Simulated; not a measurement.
# As2H3 (doublet): trial inputs and their diagnosis at distance As1–As2 = 2.696 Å

3 inputs are run for As2H3 (doublet) as typed; the log has to tell whether the result can be used and what must change.

Method: the settings change from run to run; program: unnamed code, Gaussian basis.

## 1. The geometry

The geometry derives from a PBE0/def2-TZVP stationary point (not a proven minimum). One bond is set to the value named and the two fragments are kept rigid. No spin-orbit coupling is included. The filled d shell of As may be among the frozen orbitals whatever the setting's name suggests; the logs give the count.

5 atoms, charge 0, spin multiplicity 2.

Atoms are counted from 1 here; the program's logs count them from 0.

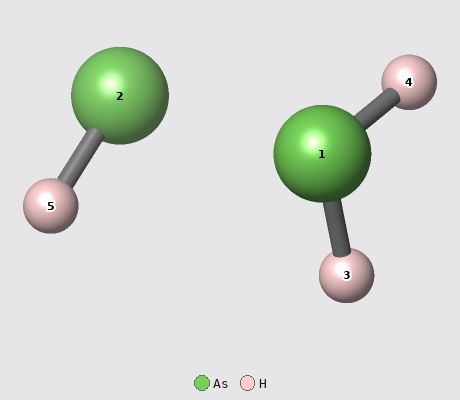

The geometry (arsenic green, hydrogen pink); atoms are numbered from 1 in the order of the file.

## 2. Input 1

The input, in.yaml:

```yaml
crystal:
  periodic: [false, false, false]
  atoms:
    - {symbol: As, position_ang: [0.048626, 0.032302, 1.336477]}
    - {symbol: As, position_ang: [-0.024317, -0.044050, -1.357454]}
    - {symbol: H, position_ang: [-1.291847, 0.739995, 1.490082]}
    - {symbol: H, position_ang: [-0.575258, -1.347495, 1.489509]}
    - {symbol: H, position_ang: [0.060144, 1.480703, -1.420357]}
basis:
  gaussian: {orbitals: "6-31G*"}
magnetization: {spin_polarized: true, initial_magnetization: 5}
correlation: {method: ccsd, electrons: outside_noble_gas, diis_vectors: 12}
scf: {omitted_lower_state_checks: [cluster_reference]}
```

Run with:

```console
$ dft run in.yaml --threads 1 --pin off --events-out ev --progress --plain --max-ram 2393MiB
```

The program printed (excerpt; [...] marks lines left out):

```text
Functional definition: HF
  name "HF"
  cite "Fock, Z. Phys. 61, 126 (1930) doi:10.1007/BF01340294"
  parent pbe
[...]
758 factors; integrals over basis functions are off by at most 8.2e-4 eV
[...]
mean field -121613.96444845 eV, -4469.2307605746 hartree, gradient 2.6e-6 eV, S^2 8.774917; 2 other end points of the search recorded, 0 dependent functions left out
28 core orbitals not correlated: weight in the atoms' cores, before any rotation towards them, 1.000 or more for the frozen orbitals, at most 0.000 for the correlated occupied ones
reference -121613.96444845 eV, -4469.2307605746 hartree; 9, 4 occupied and 39, 44 virtual orbitals, 758 factors
second order -3.90320235 eV of doubles, -0.00000000 eV of singles
cycle   1  -4.64412138 eV  change   -7.4e-1 eV  update   7.6e-2
[...]
cycle  15  -5.04567733 eV  change   -2.2e-6 eV  update   8.1e-6
Total energy: -121619.01012578 eV, -4469.4161857964 hartree
Checks for a lower state left out: cluster_reference
```

It took 6.5 s on 1 thread of Arm Neoverse V1, shared host.

Diagnosis: The run converged, which proves nothing about the input. Far too many unpaired electrons are asked for. Its energy belongs to the state of multiplicity 6, not to the doublet that was meant. To mend it, set initial_magnetization to that of the wanted state.

## 3. Input 2

The input, in.yaml:

```yaml
crystal:
  periodic: [false, false, false]
  atoms:
    - {symbol: As, position_ang: [0.091889, 0.061041, 2.525541]}
    - {symbol: As, position_ang: [-0.045952, -0.083241, -2.565181]}
    - {symbol: H, position_ang: [-2.441203, 1.398369, 2.815808]}
    - {symbol: H, position_ang: [-1.087065, -2.546361, 2.814725]}
    - {symbol: H, position_ang: [0.113654, 2.798084, -2.684049]}
basis:
  gaussian: {orbitals: "6-31G*"}
magnetization: {spin_polarized: true, initial_magnetization: 1}
hamiltonian: {xc: hf}
output: {forces: true, orbitals: {seedname: orbitals}}
```

Same command.

The program printed (excerpt; [...] marks lines left out):

```text
Functional definition: HF
  name "HF"
  cite "Fock, Z. Phys. 61, 126 (1930) doi:10.1007/BF01340294"
  parent pbe
[...]
761 factors; integrals over basis functions are off by at most 3.8e-4 eV
[...]
mean field -121616.14875759 eV, -4469.3110324550 hartree, gradient 2.3e-5 eV, S^2 4.524536; 5 other end points of the search recorded, 0 dependent functions left out
[...]
reference -121616.14875759 eV, -4469.3110324550 hartree; 35, 34 occupied and 41, 42 virtual orbitals, 761 factors
Total energy: -121616.14875759 eV, -4469.3110324550 hartree
Atom 0 at     0.091889     0.061041     2.525541 Å, force    -0.190782    -0.066433     0.028226 eV/Å
Atom 1 at    -0.045952    -0.083241    -2.565181 Å, force     0.007971     0.143739    -0.004296 eV/Å
Atom 2 at    -2.441203     1.398369     2.815808 Å, force     0.130346    -0.070234    -0.014906 eV/Å
Atom 3 at    -1.087065    -2.546361     2.814725 Å, force     0.060421     0.136662    -0.015008 eV/Å
Atom 4 at     0.113654     2.798084    -2.684049 Å, force    -0.007956    -0.143734     0.005984 eV/Å
Dipole moment:     0.012314    -0.005402    -0.001845 e Å
```

Run time: 16 s. Hardware: 1 thread of Arm Neoverse V1, shared host.

What is wrong: The run converged, which proves nothing about the input. The coordinates are scaled by the bohr-ångström factor. The shortest distance is 2.88 Å, against 1.52 Å in the geometry of step 1. Its energy belongs to another geometry. Fix: restore the coordinates in ångström.

## 4. Input 3

The input, in.yaml:

```yaml
crystal:
  periodic: [false, false, false]
  atoms:
    - {symbol: As, position_ang: [0.048626, 0.032302, 1.336477]}
    - {symbol: As, position_ang: [-0.024317, -0.044050, -1.357454]}
    - {symbol: H, position_ang: [-1.291847, 0.739995, 1.490082]}
    - {symbol: H, position_ang: [-0.575258, -1.347495, 1.489509]}
    - {symbol: H, position_ang: [0.060144, 1.480703, -1.420357]}
basis:
  gaussian: {orbitals: cc-pVDZ}
magnetization: {spin_polarized: true, initial_magnetization: 7}
hamiltonian: {xc: {name: PBE0}}
correlation: {method: bccd_t, electrons: outside_noble_gas, diis_vectors: 12}
```

The command is unchanged.

The program printed (excerpt; [...] marks lines left out):

```text
Functional definition: PBE0
  name "PBE0"
  cite "Adamo & Barone, J. Chem. Phys. 110, 6158 (1999) doi:10.1063/1.478522"
  cite "Perdew, Burke & Ernzerhof, Phys. Rev. Lett. 77, 3865 (1996) doi:10.1103/PhysRevLett.77.3865"
  parent pbe
[...]
788 factors; integrals over basis functions are off by at most 1.3e-3 eV
[...]
mean field -121698.32529187 eV, -4472.3309643887 hartree, gradient 4.4e-6 eV, S^2 15.754379; 4 other end points of the search recorded, 0 dependent functions left out
28 core orbitals not correlated: weight in the atoms' cores, before any rotation towards them, 1.000 or more for the frozen orbitals, at most 0.000 for the correlated occupied ones
reference -121622.04160473 eV, -4469.5275905933 hartree; 10, 3 occupied and 31, 38 virtual orbitals, 788 factors
second order -4.37810178 eV of doubles, -0.19788088 eV of singles
cycle   1  -5.23962307 eV  change   -6.6e-1 eV  update   6.4e-2
[...]
cycle  16  -5.50142925 eV  change   -2.2e-6 eV  update   1.4e-5
perturbative correction -0.13752480 eV, -0.0050539431 hartree
Total energy: -121627.68055879 eV, -4469.7348183325 hartree
```

Run time: 19 s. Hardware: 1 thread of Arm Neoverse V1, shared host.

Diagnosis: The run converged, which proves nothing about the input. Far too many unpaired electrons are asked for. Its energy belongs to the state of multiplicity 8, not to the doublet that was meant. To mend it, set initial_magnetization to that of the wanted state. The input holds other settings too (on PBE0 orbitals).

## 5. How the runs ended

```tsv
input	level	ended	cause	time
1	CCSD on UHF/6-31G*	converged	far too many unpaired electrons are asked for	6.5 s
2	HF/6-31G*	converged	the coordinates are scaled by the bohr-ångström factor	16 s
3	BCCD(T)/cc-pVDZ	converged	far too many unpaired electrons are asked for	19 s
```

3 converged. The input that converges on a wrong geometry or spin is the dangerous one: no error points at it, so geometry and ⟨S²⟩ have to be checked.
